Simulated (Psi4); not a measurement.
# wB97M-V/cc-pVDZ run of AsF3 (arsenic trifluoride)

What is the vertical singlet–triplet gap of AsF3 (arsenic trifluoride) at wB97M-V/cc-pVDZ? 

The results are computed with Psi4 1.11.

10 further runs of the same task are left out: 10 that didn't finish.

**Experimental background.**

From NIST CCCBDB, for the gas: dipole moment 2.59 D.

The runs below are set against these values where they give the same quantity.

### Step 1. Starting point

AsF3 has 4 atoms, charge 0, and is taken as a singlet. SMILES: `F[As](F)F`. Geometry: relaxed at PBE0-D4/def2-TZVP.

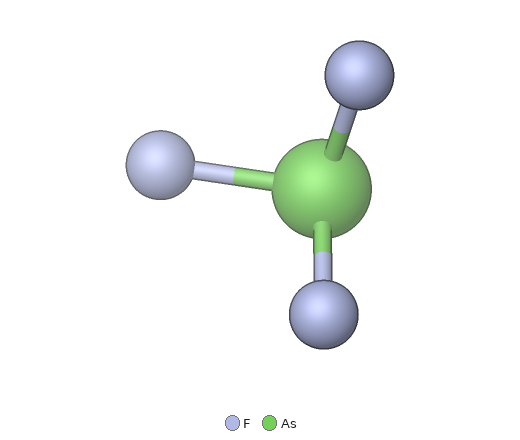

The structure, seen from a chosen angle (fluorine light blue, arsenic green).

### Step 2. A single-point energy at wB97M-V/cc-pVDZ

job.dat

```
memory 2200 mb

molecule mol {
  F     -0.445870     0.395590     1.362650
  As    -0.461950    -0.457240    -0.125630
  F      1.203970    -0.865930    -0.112740
  F     -0.296160     0.927580    -1.124280
  symmetry c1
}

set basis cc-pVDZ
set puream true
set e_convergence 1e-09
set d_convergence 1e-08
set scf_type pk
set dft_radial_points 99
set dft_spherical_points 590

E = energy("wb97m-v")
```

On the command line:

```bash
$ psi4 job.dat job.out -n 1
```

job.out:

```text
[...]
  Running in c1 symmetry.
[...]
  Nuclear repulsion =  325.340009706749868
[...]
  Multiplicity = 1
[...]
  Nalpha       = 30
  Nbeta        = 30
[...]
    Number of basis functions: 69
[...]
   @RKS iter   1: -2534.99352719396984   -3.49590e+00   1.31825e-02 DIIS/ADIIS
[...]
   @RKS iter  11: -2535.25938848423721   -6.36646e-12   5.09778e-09 DIIS
[...]
    Orbital Energies [Eh]
    ---------------------
    Doubly Occupied:
       1A   -426.631354     2A    -54.285585     3A    -48.453631
       4A    -48.453631     5A    -48.451993     6A    -24.925982
       7A    -24.925974     8A    -24.925970     9A     -7.322604
      10A     -5.341576    11A     -5.341576    12A     -5.334345
      13A     -1.898690    14A     -1.898690    15A     -1.892076
      16A     -1.892076    17A     -1.888526    18A     -1.357649
      19A     -1.314470    20A     -1.314464    21A     -0.776740
      22A     -0.618674    23A     -0.618671    24A     -0.594495
      25A     -0.551846    26A     -0.551845    27A     -0.522421
      28A     -0.522417    29A     -0.514727    30A     -0.434899
[...]
  @RKS Final Energy: -2535.25938848423721
   => Energetics <=
    Nuclear Repulsion Energy =            325.3400097067498677
    One-Electron Energy =               -4178.6598742577771191
    Two-Electron Energy =                1407.3607988172807381
    DFT Exchange-Correlation Energy =     -89.5506838461360104
    Empirical Dispersion Energy =           0.0000000000000000
    VV10 Nonlocal Energy =                  0.2503610956455565
    Total Energy =                      -2535.2593884842372063
[...]
 Multipole Moments:
 ------------------------------------------------------------------------------------
     Multipole            Electronic (a.u.)      Nuclear  (a.u.)        Total (a.u.)
 ------------------------------------------------------------------------------------
 L = 1.  Multiply by 2.5417464519 to convert [e a0] to [Debye]
 Dipole X            :         -1.9476939            1.2532689           -0.6944250
 Dipole Y            :         -1.9278839            1.2404974           -0.6873865
 Dipole Z            :         -0.5297069            0.3408356           -0.1888713
 Magnitude           :                                                    0.9951877
[...]
```

It took 2.4 min on 1 thread of Intel Xeon at 2.50GHz (Skylake/Cascade Lake), shared host; peak memory 1.4 GiB.

### Step 3. The triplet

asf3.xyz

```xyz
4
AsF3
F     -0.445870     0.395590     1.362650
As    -0.461950    -0.457240    -0.125630
F      1.203970    -0.865930    -0.112740
F     -0.296160     0.927580    -1.124280
```

job.py

```python
import psi4

psi4.set_memory(2200000000)
psi4.set_num_threads(1)
psi4.core.set_output_file('asf3.out', False)

with open('asf3.xyz') as f:
    atoms = ''.join(f.readlines()[2:])
m = psi4.geometry('0 3\n' + atoms + 'symmetry c1\nno_reorient\nno_com')

psi4.set_options({
    'basis': 'cc-pVDZ',
    'reference': 'uks',
    'puream': True,
    'e_convergence': 1e-09,
    'd_convergence': 1e-08,
    'scf_type': 'pk',
    'dft_radial_points': 99,
    'dft_spherical_points': 590,
    'maxiter': 100,
})

e_tot, wfn = psi4.energy("wb97m-v", molecule=m, return_wfn=True)
print(f'total energy {e_tot:.8f} hartree = {e_tot * 27.211386:.5f} eV')
for k, v in sorted(psi4.core.scalar_variables().items()):
    print(f'{k:45s} {v:18.10f}')
```

On the command line:

```bash
$ python job.py
```

asf3.out:

```text
[...]
  Running in c1 symmetry.
[...]
  Nuclear repulsion =  325.340009706749868
[...]
  Multiplicity = 3
[...]
  Nalpha       = 31
  Nbeta        = 29
[...]
    Number of basis functions: 69
[...]
   @UKS iter   1: -2534.73517421069255   -3.23754e+00   1.32243e-02 DIIS/ADIIS
[...]
   @UKS iter  22: -2535.02492387446046    7.82165e-11   5.83391e-09 DIIS
[...]
   @S^2 Observed:                2.004482810E+00
[...]
    Orbital Energies [Eh]
    ---------------------
    Alpha Occupied:
       1A   -426.639325     2A    -54.292624     3A    -48.461655
       4A    -48.461101     5A    -48.459641     6A    -24.947676
       7A    -24.947662     8A    -24.942212     9A     -7.332290
      10A     -5.352902    11A     -5.352513    12A     -5.343652
      13A     -1.911380    14A     -1.909112    15A     -1.904824
      16A     -1.901679    17A     -1.898789    18A     -1.375028
      19A     -1.334082    20A     -1.333303    21A     -0.801425
      22A     -0.645076    23A     -0.640124    24A     -0.615334
      25A     -0.572195    26A     -0.571202    27A     -0.539243
      28A     -0.537838    29A     -0.532004    30A     -0.490844
      31A     -0.201045
[...]
  @UKS Final Energy: -2535.02492387446046
   => Energetics <=
    Nuclear Repulsion Energy =            325.3400097067498677
    One-Electron Energy =               -4177.8876503956817032
    Two-Electron Energy =                1406.7954385880937025
    DFT Exchange-Correlation Energy =     -89.5226800003098617
    Empirical Dispersion Energy =           0.0000000000000000
    VV10 Nonlocal Energy =                  0.2499582266871426
    Total Energy =                      -2535.0249238744604554
[...]
 Multipole Moments:
 ------------------------------------------------------------------------------------
     Multipole            Electronic (a.u.)      Nuclear  (a.u.)        Total (a.u.)
 ------------------------------------------------------------------------------------
 L = 1.  Multiply by 2.5417464519 to convert [e a0] to [Debye]
 Dipole X            :         20.2718677          -20.9511857           -0.6793180
 Dipole Y            :         20.1381295          -20.7374010           -0.5992715
 Dipole Z            :          5.6424635           -5.6977510           -0.0552876
 Magnitude           :                                                    0.9075550
[...]
```

Standard output:

```text
total energy -2535.02492387 hartree = -68981.54172 eV
CURRENT ENERGY                                  -2535.0249238745
CURRENT REFERENCE ENERGY                        -2535.0249238745
DD SOLVATION ENERGY                                 0.0000000000
DFT FUNCTIONAL TOTAL ENERGY                     -2535.0249238745
DFT TOTAL ENERGY                                -2535.0249238745
DFT VV10 ENERGY                                     0.2499582267
DFT XC ENERGY                                     -89.5226800003
GRID ELECTRONS ALPHA                               31.0000007284
GRID ELECTRONS BETA                                29.0000006998
GRID ELECTRONS TOTAL                               60.0000014282
NUCLEAR REPULSION ENERGY                          325.3400097067
ONE-ELECTRON ENERGY                             -4177.8876503957
PCM POLARIZATION ENERGY                             0.0000000000
PE ENERGY                                           0.0000000000
SCF ITERATION ENERGY                            -2535.0249238745
SCF ITERATIONS                                     22.0000000000
SCF TOTAL ENERGY                                -2535.0249238745
TWO-ELECTRON ENERGY                              1406.7954385881
XC GRID RADIAL POINTS                              99.0000000000
XC GRID SPHERICAL POINTS                          590.0000000000
XC GRID TOTAL POINTS                           223124.0000000000
```

It took 4 min on 1 thread of Intel Xeon at 2.50GHz (Skylake/Cascade Lake), shared host; peak memory 1.4 GiB.

### Step 4. What came out

Level: wB97M-V/cc-pVDZ.

| quantity | value |
| --- | --- |
| singlet: total energy | -2535.25939 Eh |
| singlet: dipole moment | 2.53 D |
| singlet: HOMO energy | -11.83 eV |
| singlet: LUMO energy | 1.57 eV |
| singlet: HOMO–LUMO gap | 13.41 eV |
| triplet: total energy | -2535.02492 Eh |
| triplet: dipole moment | 2.31 D |
| triplet: HOMO energy (highest over α and β) | -5.47 eV |
| triplet: LUMO energy (lowest over α and β) | -4.73 eV |
| triplet: ⟨S²⟩ | 2.004 |
| vertical energy of the triplet above the singlet | 6.380 eV |

In words: At this shape the triplet lies 6.38 eV (616 kJ/mol) above the singlet. At wB97M-V/cc-pVDZ: Experiment gives 2.59 D for the dipole moment (NIST CCCBDB), so the computed value is 0.06 D (2.3 %) too low.
